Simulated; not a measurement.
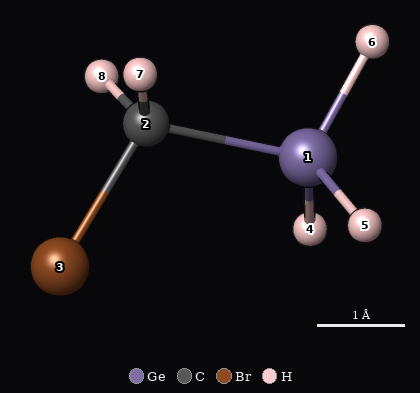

Fig. 1: The structure (ball-and-stick view, seen at a tilt; atoms are numbered from 1 in the order of the input). Sticks mark near contacts.

Single-point calculation of CH₅BrGe (charge −3)

The run: single-point calculation of CH₅BrGe, charge −3, multiplicity 2. Method and program: UKS B2GP-PLYP/def2-TZVPD.

Some settings of this run were made unusual or wrong on purpose. The geometry comes from this level: PBE0-D4/def2-TZVP. Figures and captions count atoms from 1; the log counts them from 0 in places.

### The input
```yaml
crystal:
  periodic: [false, false, false]
  atoms:
    - {symbol: Ge, position_ang: [-0.568749, 0.625859, -0.492719]}
    - {symbol: C, position_ang: [0.499424, -0.563269, 0.646663]}
    - {symbol: Br, position_ang: [1.687275, -1.657766, -0.430982]}
    - {symbol: H, position_ang: [-1.405459, -0.224764, -1.456328]}
    - {symbol: H, position_ang: [0.374711, 1.547250, -1.275786]}
    - {symbol: H, position_ang: [-1.495864, 1.465840, 0.405725]}
    - {symbol: H, position_ang: [1.129058, -0.002446, 1.334227]}
    - {symbol: H, position_ang: [-0.128196, -1.247805, 1.213401]}
basis:
  gaussian: {orbitals: def2-TZVPD}
total_charge: -3
magnetization: {spin_polarized: true, initial_magnetization: 1}
hamiltonian: {xc: {name: B2GP-PLYP}}
scf: {lower_state_search: off}
output: {forces: true}
```

Machine: 4 threads of Arm Neoverse V2, 23 GiB of memory available, shared host.

Command:
```bash
dft run in.yaml --threads 4 --pin off --events-out ev --progress --plain --max-ram 10444MiB
```

### The program's output
```
Functional definition: B2GP-PLYP
  name "B2GP-PLYP"
  cite "Karton, Tarnopolsky, Lamère, Schatz & Martin, J. Phys. Chem. A 112, 12868 (2008) doi:10.1021/jp801805p"
  cite "Becke, Phys. Rev. A 38, 3098 (1988) doi:10.1103/PhysRevA.38.3098"
  cite "Lee, Yang & Parr, Phys. Rev. B 37, 785 (1988) doi:10.1103/PhysRevB.37.785"
  parameter a = 0.65
  parameter c = 0.36
  exchange = (1 - a)*b88_x + a*exact_x
  correlation = (1 - c)*lyp_c + c*(mp2_os + mp2_ss)
these checks for a lower state are left out or cut short: starts, cluster_reference, orbital_swaps, neighbouring_geometries, increment
1322 factors; integrals over basis functions are off by at most 7.0e-4 eV
mean field evaluation 1: about -127595.7303 eV, gradient 7.0e1 eV
mean field evaluation 2: about -127595.9933 eV, gradient 6.9e1 eV
mean field evaluation 4: about -127628.7045 eV, gradient 1.6e1 eV
mean field evaluation 8: about -127633.2013 eV, gradient 1.4e0 eV
mean field evaluation 16: about -127633.8512 eV, gradient 1.7e-1 eV
mean field evaluation 32: about -127633.8559 eV, gradient 7.8e-4 eV
a density is far from that of the atoms, so the factors are made again for it
1411 factors; integrals over basis functions are off by at most 6.9e-4 eV
mean field evaluation 64: about -127633.7132 eV, gradient 1.1e0 eV
mean field evaluation 96: about -127633.8558 eV, gradient 1.2e-5 eV
mean field -127633.85584298 eV, -4690.4576888947 hartree, gradient 2.4e-6 eV, S^2 1.748928; 1 other end points of the search recorded, 0 dependent functions left out
19 core orbitals not correlated: weight in the atoms' cores, before any rotation towards them, 1.000 or more for the frozen orbitals, at most 0.000 for the correlated occupied ones
reference -127633.85593865 eV, -4690.4576924105 hartree; 22, 21 occupied and 152, 153 virtual orbitals, 1411 factors
second order -23.16237283 eV of doubles, -0.00000000 eV of singles
the calculation of the forces begins
Total energy: -127642.19439287 eV, -4690.7641249510 hartree
Atom 0 at    -0.568749     0.625859    -0.492719 Å, force    -0.351757     0.327782     0.247639 eV/Å
Atom 1 at     0.499424    -0.563269     0.646663 Å, force    -0.083309     0.101106    -0.171309 eV/Å
Atom 2 at     1.687275    -1.657766    -0.430982 Å, force     0.475817    -0.453223    -0.266009 eV/Å
Atom 3 at    -1.405459    -0.224764    -1.456328 Å, force    -0.074150    -0.061115    -0.116886 eV/Å
Atom 4 at     0.374711     1.547250    -1.275786 Å, force     0.073721     0.084396    -0.103708 eV/Å
Atom 5 at    -1.495864     1.465840     0.405725 Å, force    -0.046606     0.061157    -0.130842 eV/Å
Atom 6 at     1.129058    -0.002446     1.334227 Å, force     0.034243     0.001673     0.274106 eV/Å
Atom 7 at    -0.128196    -1.247805     1.213401 Å, force    -0.027960    -0.061774     0.267009 eV/Å
Dipole moment:    -1.194722     1.146334     0.621571 e Å
Checks for a lower state left out: starts, cluster_reference, orbital_swaps, neighbouring_geometries, increment
```

### Outcome

```json
{"quantity": "outcome", "value": "converged"}
{"quantity": "total energy", "value": "−127642.1944 eV"}
{"quantity": "mean-field energy", "value": "−127633.8559 eV"}
{"quantity": "⟨S²⟩", "value": "1.749"}
{"quantity": "SCF solution under orbital rotations", "value": "stable"}
{"quantity": "largest force (length of the vector)", "value": "0.709 eV/Å"}
{"quantity": "wall time", "value": "44 s (CPU time 2.8 min)"}
{"quantity": "peak memory", "value": "1.1 GiB"}
```

The input was spoiled on purpose: charge. The run converged all the same; its numbers are those of the faulty input and shouldn't be used. ⟨S²⟩ is 1.75 against 0.75 for a pure state: the solution is spin-contaminated.
